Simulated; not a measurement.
# Nb2O5: a trial structure relaxed, part 3 of 3

Aim: relax Nb2O5 from this start, structure listed in a database for this formula (P2_1/m, No. 11), and see where it ends.

DFT PBE, scalar-relativistic, plane waves, PAW. The steps go on from the part before.

**4. Relaxing cell and atoms**

input.yaml

```yaml
crystal:
  lattice:
    - [6.7475651574, 0.0, 0.0]
    - [0.0, 3.8266405139, 0.0]
    - [-0.0059470673, 0.0, 7.7789982535]
  atoms:
    - { symbol: Nb, position: [0.8042590886, 0.75, 0.0938537983] }
    - { symbol: Nb, position: [0.2684376358, 0.75, 0.2767655691] }
    - { symbol: Nb, position: [0.7315623642, 0.25, 0.7232344309] }
    - { symbol: Nb, position: [0.1957409114, 0.25, 0.9061462017] }
    - { symbol: O, position: [0.8552565769, 0.25, 0.0312317434] }
    - { symbol: O, position: [0.5535059062, 0.75, 0.1738199962] }
    - { symbol: O, position: [0.2571506234, 0.25, 0.1860689811] }
    - { symbol: O, position: [0.9697697806, 0.75, 0.282764282] }
    - { symbol: O, position: [0.3175962238, 0.75, 0.491975563] }
    - { symbol: O, position: [0.6824037762, 0.25, 0.508024437] }
    - { symbol: O, position: [0.0302302194, 0.25, 0.717235718] }
    - { symbol: O, position: [0.7428493766, 0.75, 0.8139310189] }
    - { symbol: O, position: [0.4464940938, 0.25, 0.8261800038] }
    - { symbol: O, position: [0.1447434231, 0.75, 0.9687682566] }
basis:
  ecutwfc: 420
kpoints:
  mp_grid: { grid: [4, 6, 4] }
hamiltonian:
  xc: pbe
scf:
  occupations: { method: gaussian, width: 0.02 }
output:
  forces: true
  stress: true
  eigenvalues: true
  write_density: true
  write_potential: true
  elf: true
  volumetric_format: npy
relax:
  adjacent_minimum: "off"
  f_tol: 0.01
  max_steps: 80
  cell: { stress_tol: 0.05 }
```

Run with:

```console
dft run input.yaml --threads 1 --pin off --max-ram 2560MiB --backend cpu --events-out ev --progress --plain --runs-dir out
```

The log of the run:

```text
Warning: RAYON_NUM_THREADS=1 ignored (pool sized by the plan → 1); use --threads N
Engine: dft, x86_64-unknown-linux-gnu
Pseudopotentials: kind: paw
Pseudopotential: Nb, paw, valence charge 13, recommended cutoff 420 eV (normal), Nb.paw
Pseudopotential: O, paw, valence charge 6, recommended cutoff 420 eV (normal), O.paw
Functional definition: PBE
  parameter kappa = 0.804
  parameter beta = 0.06672455060314922
  exchange = pbe_x(kappa = kappa, mu = beta*pi^2/3)
  correlation = pbe_c(beta = beta)
Crystal: 14 atoms, lattice volume = 200.858 Å³
Basis set: ecut = 420 eV, 3913 PW (Γ), exchange–correlation on 96×54×108 points (8 copies of the dense FFT grid, shifted against one another)
Bands: 70, of which v1, the nominal top of the filled ones, is band 56 counted from 1 (55 counted from 0)
Symmetry: 4 space group operations
Space group: P21/m (ITA 11), of the structure as read, at distance tolerance 5.9e-5 Å
k-points: 40 of 96
Non-local potential: Nb, projectors of the file, l = 0: 3, l = 1: 2, l = 2: 2, l = 3: 1
Non-local potential: O, projectors of the file, l = 0: 2, l = 1: 2, l = 2: 1
PAW form: soft (Blöchl's): semilocal exchange-correlation on the pseudo side does not see the compensation charge
PAW one-centre angular grid: Nb, 590 points (default); XC on 64 Gauss nodes
PAW one-centre angular grid: O, 110 points (default); XC on 64 Gauss nodes
Initial density: superposition of atomic densities (neutral atoms: chi_scale 0, normalization atom), corrected by the library's trained network
Initial wavefunctions: pseudopotential atomic-orbital guess
Functional: x = pbe(κ = 0.804, μ = 0.2195149727645171), c = pbe(β = 0.06672455060314922)
SCF iter   1: F=—  HF=-23895.326579 eV  |F-HF|=—  |Δ(HF+E_count)|=         —  Δρ=5.93e-3  dr2=6.20e-2  ethr=1.77e-3  ⟨swp⟩=6.1  Hψ=10294  notcnv=0  defer=77
preconditioner: auto → Resta (q_TF=auto, 2.475 Å⁻¹)  ε∞=5.8  [insulator: Δε(μ)=2.761 eV  Ē_g=10.669 eV  σ=0.020 eV  W_gap=1.00  n_scr=48 (ndim 8)  ℏωp=23.4 eV  f_vac=0.156  D(μ)=0.00/eV (n_scr^D=0)  ε∞_Penn≈5.8]
SCF iter   2: F=—  HF=-23895.321939 eV  |F-HF|=—  |Δ(HF+E_count)|=   4.64e-3  Δρ=3.19e-3  dr2=1.44e-2  ethr=5.53e-5  ⟨swp⟩=2.0  Hψ=4740  notcnv=0  defer=315
SCF iter   3: F=—  HF=-23895.321134 eV  |F-HF|=—  |Δ(HF+E_count)|=   8.05e-4  Δρ=1.53e-3  dr2=3.20e-3  ethr=1.29e-5  ⟨swp⟩=2.0  Hψ=3958  notcnv=0  defer=315
SCF iter   4: F=—  HF=-23895.321790 eV  |F-HF|=—  |Δ(HF+E_count)|=   6.56e-4  Δρ=8.62e-4  dr2=1.87e-3  ethr=2.85e-6  ⟨swp⟩=2.0  Hψ=3925  notcnv=0  defer=315
SCF iter   5: F=—  HF=-23895.321670 eV  |F-HF|=—  |Δ(HF+E_count)|=   1.20e-4  Δρ=1.91e-4  dr2=1.05e-4  ethr=1.67e-6  ⟨swp⟩=2.0  Hψ=3685  notcnv=0  defer=315
SCF iter   6: F=—  HF=-23895.321724 eV  |F-HF|=—  |Δ(HF+E_count)|=   5.44e-5  Δρ=1.10e-4  dr2=3.59e-5  ethr=9.35e-8  ⟨swp⟩=2.0  Hψ=3707  notcnv=0  defer=315
SCF iter   7: F=—  HF=-23895.322022 eV  |F-HF|=—  |Δ(HF+E_count)|=   2.97e-4  Δρ=4.19e-5  dr2=4.31e-6  ethr=3.21e-8  ⟨swp⟩=2.0  Hψ=3808  notcnv=0  defer=315
SCF iter   8: F=—  HF=-23895.322023 eV  |F-HF|=—  |Δ(HF+E_count)|=   1.57e-6  Δρ=1.40e-5  dr2=5.31e-7  ethr=3.85e-9  ⟨swp⟩=2.0  Hψ=3808  notcnv=0  defer=315
SCF iter   9: F=—  HF=-23895.322024 eV  |F-HF|=—  |Δ(HF+E_count)|=   4.81e-7  Δρ=1.03e-5  dr2=1.99e-7  ethr=4.74e-10  ⟨swp⟩=2.0  Hψ=3991  notcnv=0  defer=315
SCF iter  10: F=-23895.322024 eV  HF=-23895.322024 eV  |F-HF|=4.26e-9  |Δ(HF+E_count)|=  4.73e-10  Δρ=3.45e-6  dr2=2.52e-8  ethr=8.93e-11  ⟨swp⟩=14.6  Hψ=19274  notcnv=0
SCF 1 converged in 10 iterations: F = -23895.322024 eV  dr2 = 2.52e-8
relax step   1: F+E_penalty+E_count = -23895.32202379 eV  Δ(F+E_penalty+E_count) = +0.000e0 eV  max|allowed force component| = 3.797e-2 eV/Å  Δτ_max = 0.0000 Å  P = -0.138 GPa  Ω = 200.858 Å³  (10 SCF iters, dr2 threshold 1.00e-7 eV, accepted)
[... from here on, the SCF cycles and remarks between the steps are left out ...]
relax step   2: F+E_penalty+E_count = -23895.32482266 eV  Δ(F+E_penalty+E_count) = -2.799e-3 eV  max|allowed force component| = 2.028e-2 eV/Å  Δτ_max = 0.0126 Å  P = -0.015 GPa  Ω = 200.249 Å³  energy of the carried Pulay correction = +2.251e-3 eV  (7 SCF iters, dr2 threshold 1.67e-7 eV, accepted)
relax step   3: F+E_penalty+E_count = -23895.32512909 eV  Δ(F+E_penalty+E_count) = -3.064e-4 eV  max|allowed force component| = 1.291e-2 eV/Å  Δτ_max = 0.0031 Å  P = +0.013 GPa  Ω = 200.207 Å³  energy of the carried Pulay correction = +2.405e-3 eV  (6 SCF iters, dr2 threshold 2.57e-8 eV, accepted)
relax step   4: F+E_penalty+E_count = -23895.32498384 eV  Δ(F+E_penalty+E_count) = +1.452e-4 eV  max|allowed force component| = 1.793e-2 eV/Å  Δτ_max = 0.0016 Å  P = +0.022 GPa  Ω = 200.247 Å³  energy of the carried Pulay correction = +2.259e-3 eV  (7 SCF iters, dr2 threshold 1.04e-8 eV, rejected (line search))
relax step   5: F+E_penalty+E_count = -23895.32506270 eV  Δ(F+E_penalty+E_count) = +6.639e-5 eV  max|allowed force component| = 4.736e-3 eV/Å  Δτ_max = 0.0008 Å  P = -0.005 GPa  Ω = 200.234 Å³  energy of the carried Pulay correction = +2.306e-3 eV  (10 SCF iters, accepted)
relax step   6: F+E_penalty+E_count = -23895.32293264 eV  Δ(F+E_penalty+E_count) = +2.130e-3 eV  max|allowed force component| = 4.714e-3 eV/Å  Δτ_max = 0.0000 Å  P = -0.026 GPa  Ω = 200.234 Å³  stress off target by 6.51e-2 GPa  SCF on the basis re-selected at this cell (its energy is not comparable with the rows above)  (6 SCF iters)
relax step   7: F+E_penalty+E_count = -23895.32352986 eV  Δ(F+E_penalty+E_count) = -5.972e-4 eV  max|allowed force component| = 5.043e-3 eV/Å  Δτ_max = 0.0030 Å  P = +0.000 GPa  Ω = 200.083 Å³  energy of the carried Pulay correction = +5.539e-4 eV  (8 SCF iters, dr2 threshold 1.06e-8 eV, accepted)
relax step   8: F+E_penalty+E_count = -23895.32301275 eV  Δ(F+E_penalty+E_count) = +5.171e-4 eV  max|allowed force component| = 5.049e-3 eV/Å  Δτ_max = 0.0000 Å  P = -0.002 GPa  Ω = 200.083 Å³  stress off target by 1.28e-2 GPa  SCF on the basis re-selected at this cell (its energy is not comparable with the rows above)  (6 SCF iters)
basis re-selected at this cell: Δ(F+E_penalty+E_count) = +5.171e-4 eV, ΔP = -0.003 GPa vs the last step (what re-selecting the basis moved, of the pressure what is left beyond the Pulay correction that the steps carried, after the strain that the cell walked since its last selection, with what the two solves' SCF thresholds leave and, on support functions, any second-order correction that the steps lacked; it is no measure of the basis error at this ecutwfc). This SCF's stress stands 1.28e-2 GPa from its target on what of the cell is left free (relax.cell.stress_tol is 5.00e-2 GPa) and its largest allowed force component is 5.05e-3 eV/Å (relax.f_tol is 1.00e-2 eV/Å): within both
SCF converged after 6 iterations
Free energy (F): -23895.323013 eV
Harris-Foulkes:  -23895.323013 eV  (|F-HF|=2.18e-11)
Internal energy: -23895.323013 eV  (E = F + TS)
E sigma→0 (E₀):  -23895.323013 eV
Fermi energy:    6.895533 eV
--- Per-component energies (eV) ---
  E_band       = -992.348182
  E_kinetic    = 3317.969666
  E_local      = -9767.725369  (includes V_loc(G=0)·N_el)
  E_nonlocal   = 942.148007
  E_hartree    = 3540.842052
  E_xc         = -1436.104697
  E_vxc        = -1787.038195  (∫ρ·V_xc dr)
  E_paw        = -13867.774347  (= ΣΔE_a)
  E_vpaw       = -779.410667  (= ΣTr[D̂ρ^β])
  E_aug_tail   = 0.024390  (compensation charges beyond the density's cutoff)
  E_ewald      = -6624.702714
  E_smearing   = -0.000000  (= −TS)
  E_closure    = 0.000000  (closes the sum)
  Σ components = -23895.323013   (vs F -23895.323013, Δ=0.00e0)
--- Forces (eV/Å), atoms counted from 1 ---
  atom   1  Nb    -0.00504941    -0.00000000    -0.00208456
  atom   2  Nb     0.00473269     0.00000000    -0.00217084
  atom   3  Nb    -0.00473269    -0.00000000     0.00217084
  atom   4  Nb     0.00504941     0.00000000     0.00208456
  atom   5  O      0.00128761     0.00000000    -0.00058090
  atom   6  O      0.00169441     0.00000000    -0.00005793
  atom   7  O     -0.00135797    -0.00000000     0.00061288
  atom   8  O     -0.00014952    -0.00000000     0.00258091
  atom   9  O     -0.00009234     0.00000000     0.00077281
  atom  10  O      0.00009234    -0.00000000    -0.00077281
  atom  11  O      0.00014952     0.00000000    -0.00258091
  atom  12  O      0.00135797     0.00000000    -0.00061288
  atom  13  O     -0.00169441    -0.00000000     0.00005793
  atom  14  O     -0.00128761    -0.00000000     0.00058090
  max |Σ_I F_I| component: 3.25e-19 eV/Å
--- Stress (GPa, compression-positive) ---
        0.003705       0.000000       0.007119
        0.000000      -0.000906      -0.000000
        0.007119      -0.000000      -0.009777
  P = ⅓ Tr σ = -0.0023 GPa (-0.023 kbar)
--- Band table (eV; the first three rows and the last of 40) ---
  k-point 0: bands = ["-48.8767", "-48.8693", "-48.3272", "-48.3270", "-25.3002", "-25.2252", "-25.0918", "-25.0807", "-24.9793", "-24.9503", "-24.8417", "-24.8152", "-24.4662", "-24.4630", "-24.3993", "-24.3986", "-11.8841", "-11.4464", "-11.0596", "-11.0420", "-10.6794", "-10.5755", "-10.1190", "-10.1012", "-9.1953", "-9.0520", "0.7031", "1.1614", "1.2864", "1.2867", "1.6412", "1.6930", "2.3703", "2.4467", "2.6691", "2.8460", "2.9443", "3.1718", "3.1875", "3.4051", "3.5446", "3.6191", "3.6594", "3.9583", "4.0111", "4.2274", "4.3019", "4.4960", "4.5936", "4.7517", "4.9144", "4.9177", "5.2674", "5.3424", "5.3599", "5.3749", "8.2928", "8.3101", "10.1218", "10.1430", "10.1702", "10.6150", "10.9920", "11.0569", "11.0780", "11.2165", "11.8701", "12.0321", "12.2284", "12.4331"]
[... 3 lines left out ...]
--- Relaxed structure (6 steps of the walk, 5 accepted, 2 SCFs on fresh bases) ---
  F+E_penalty+E_count = -23895.32301275 eV   max|allowed force component| = 5.049e-3 eV/Å   (the final SCF, on the basis selected at the relaxed cell)
  cell:  # Å, volume = 200.0833 Å³
    - [6.752593668904342, 0.0, -0.004887461310160185]
    - [0.0, 3.823896109420559, 0.0]
    - [-0.011586058106986355, 0.0, 7.748802299699702]
  atoms:
    - { symbol: Nb, position: [0.8034413811693878, 0.7500000000000002, 0.09422711077820532] }
    - { symbol: Nb, position: [0.268274094895594, 0.7500000000000002, 0.27797995508472695] }
    - { symbol: Nb, position: [0.731725905104406, 0.25000000000000006, 0.7220200449152728] }
    - { symbol: Nb, position: [0.19655861883061196, 0.25000000000000006, 0.9057728892217948] }
    - { symbol: O, position: [0.8538925105276747, 0.25000000000000006, 0.03173321388277386] }
    - { symbol: O, position: [0.553309647012325, 0.7500000000000002, 0.17483655496527412] }
    - { symbol: O, position: [0.2574201248365877, 0.25000000000000006, 0.1868288808130303] }
    - { symbol: O, position: [0.9701541947822481, 0.7500000000000002, 0.2833007658492767] }
    - { symbol: O, position: [0.31740202655730365, 0.7500000000000002, 0.49404706718649183] }
    - { symbol: O, position: [0.6825979734426965, 0.25000000000000006, 0.5059529328135083] }
    - { symbol: O, position: [0.029845805217751722, 0.25000000000000006, 0.7166992341507233] }
    - { symbol: O, position: [0.7425798751634123, 0.7500000000000002, 0.8131711191869698] }
    - { symbol: O, position: [0.44669035298767507, 0.25000000000000006, 0.8251634450347258] }
    - { symbol: O, position: [0.14610748947232566, 0.7500000000000002, 0.9682667861172263] }
```

It took 4.7 min on 1 thread of Intel Xeon Platinum 8375C at 2.90GHz (Ice Lake), shared host; peak memory 0.73 GiB.

Relaxation path:

```
step  energy from step 1 (eV/cell)  largest force component (eV/Å)  pressure (GPa)  volume (Å³)
   1                        0.0000                          0.0380           -0.14       200.86
   2                       -0.0028                          0.0203           -0.02       200.25
   3                       -0.0031                          0.0129            0.01       200.21
   4                       -0.0030                          0.0179            0.02       200.25
   5                       -0.0030                          0.0047           -0.01       200.23
   6                       -0.0009                          0.0047           -0.03       200.23
   7                       -0.0015                          0.0050            0.00       200.08
   8                       -0.0010                          0.0050            0.00       200.08
```

Step 1 is the start. Steps 6, 8 each repeat the geometry before them on a plane-wave basis chosen anew, so the energy can jump there without any move. Step 4 was tried and not accepted.

|  | before | after | change |
| --- | --- | --- | --- |
| a (Å) | 6.748 | 6.753 | +0.1 % |
| b (Å) | 3.827 | 3.824 | -0.1 % |
| c (Å) | 7.779 | 7.749 | -0.4 % |
| β (°) | 90.04 | 90.13 | +0.1 % |
| volume (Å³/atom) | 14.35 | 14.29 | -0.4 % |
| shortest distance (Å) | 1.706 | 1.706 | 0.0 % |
| space group (0.01 Å) | P2_1/m | P2_1/m | same |

The run keeps the 4 symmetry operations of the start, so it could not have lowered the symmetry.

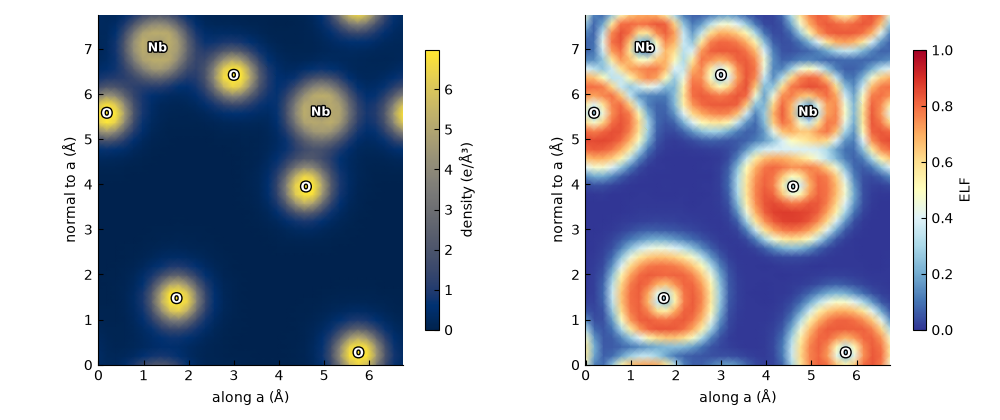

Density (left) and ELF (right) in a lattice plane of the grid's cell (edges 6.75 and 7.75 Å, at 0.250 of the third edge), which holds Nb and O. Only atoms in the plane are labelled; the density scale stops at 6.98 e/Å³. Both are smooth fields of the valence electrons: close to the nuclei they are not physical.

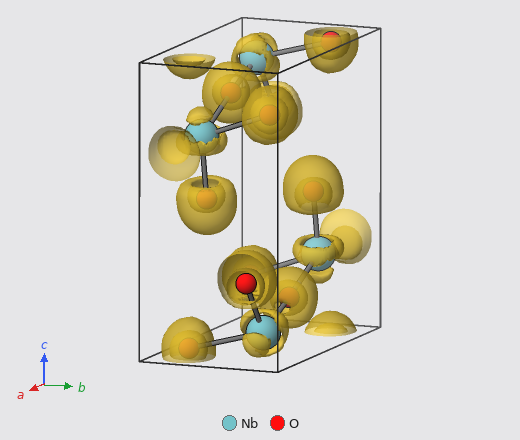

Surface of ELF = 0.79, drawn in one cell.

The highest ELF values outside the cores: 0.88 beside O, off the lines to its neighbours, 0.6 Å from O; 0.85 in the shell around O, 0.6 Å from O.

**5. Results**

This closing draws on all 3 parts. Changes of volume or cell count from the first structure of part 1.

Formation energies count from the elements, computed with the same settings in runs not shown here.

```
                          quantity                                                                      value
                              cell  a = 6.753 Å, b = 3.824 Å, c = 7.749 Å, α = 90.00°, β = 90.13°, γ = 90.00°
                       space group                                                            P2_1/m (No. 11)
                            volume                                                              14.29 Å³/atom
                   gap on the mesh                                                                    2.79 eV
formation energy from the elements                                                             -2.607 eV/atom
```

In words: The space group stayed P2_1/m, and from the first guess the volume went from 14.67 to 14.29 Å³/atom. With -2.61 eV/atom it lies under the elements, which doesn't yet make it stable against other compounds of them.
